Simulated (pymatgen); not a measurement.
# CuRhO₂ seen with X-rays and with neutrons

CuRhO₂ (space group R3̄m, No. 166); a = 3.075 Å and c = 17.165 Å. The two patterns below are simulations from the same structure, for Cu Kα₁ radiation (1.5406 Å) and neutrons of 1.622 Å (without magnetic scattering). The axis Q = 4π sin θ/λ doesn’t depend on the wavelength, so lines of the same planes stand at the same place.

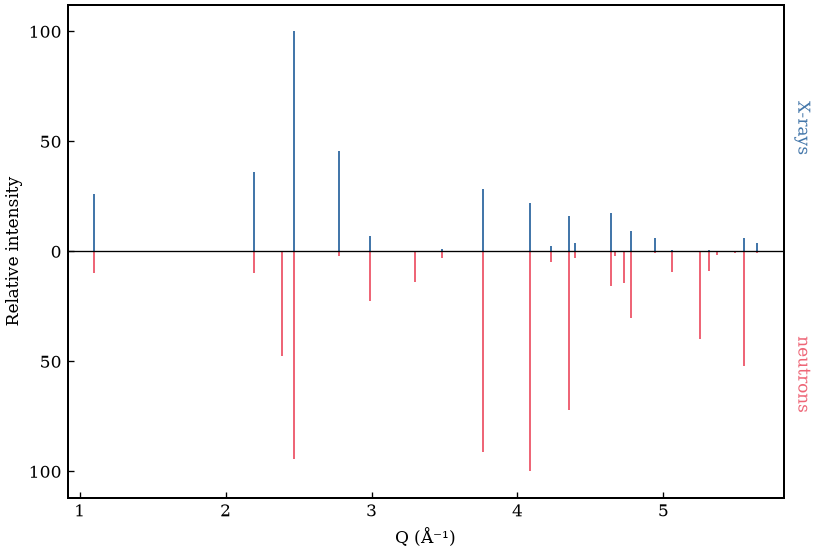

In the range that both cover, (012) (d = 2.543 Å) is the strongest line with X-rays and (110) (d = 1.538 Å) with neutrons. (110) goes from 22 % with X-rays to 100 % with neutrons. (104) goes from 45 % with X-rays to 2 % with neutrons. X-rays scatter from electrons, so Rh with 45 of them outweighs O with 8, and the atoms' scattering falls off towards high Q. Neutrons scatter from nuclei, without such a fall-off, and with scattering lengths that have nothing to do with the number of electrons: 5.9 fm for Rh, 7.7 fm for Cu and 5.8 fm for O. The X-ray pattern was computed with B factors of 0.8 to 1.7 Å², the neutron pattern with the atoms at rest. Both patterns are scaled to their strongest line in the range shown, and some weak lines are left out.

Wall times of the underlying runs (pymatgen, CuRhO2), all on 1 thread of Arm Neoverse V2, shared host:

| run | wall time |
| --- | --- |
| X-ray powder pattern | 1.3 s |
| neutron powder pattern | 1.2 s |
